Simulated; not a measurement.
# Neighbours in Cs₃Bi, shell by shell

Cs₃Bi in the cubic space group Fm3̄m, with a = 9.185 Å. This is the relaxed structure, by PBEsol.

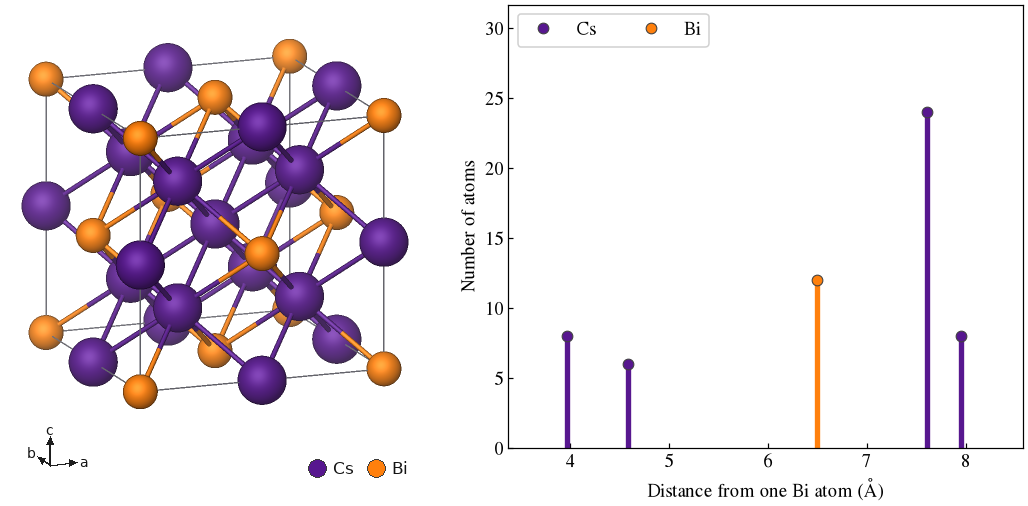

Counting outward from one Bi, the atoms come in shells: 8 Cs at 3.98 Å, 6 Cs at 4.59 Å, 12 Bi at 6.49 Å and 24 Cs at 7.62 Å. A pair distribution function has its peaks at these distances, each broadened by the atoms' motion. The nearest other Bi atoms lie 6.49 Å away, 1.63 times as far as the first shell.

```
distance (Å)  element  atoms
       3.977       Cs      8
       4.592       Cs      6
       6.495       Bi     12
       7.616       Cs     24
       7.954       Cs      8
```

Whether Cs₃Bi takes this structure at room conditions isn't tested here.

Measured cost: 14 s on 4 threads of Arm Neoverse N1, shared host (cell relaxation, PBEsol, Cs3Bi, 4 atoms, k-mesh 7×7×7, cutoff 420 eV).
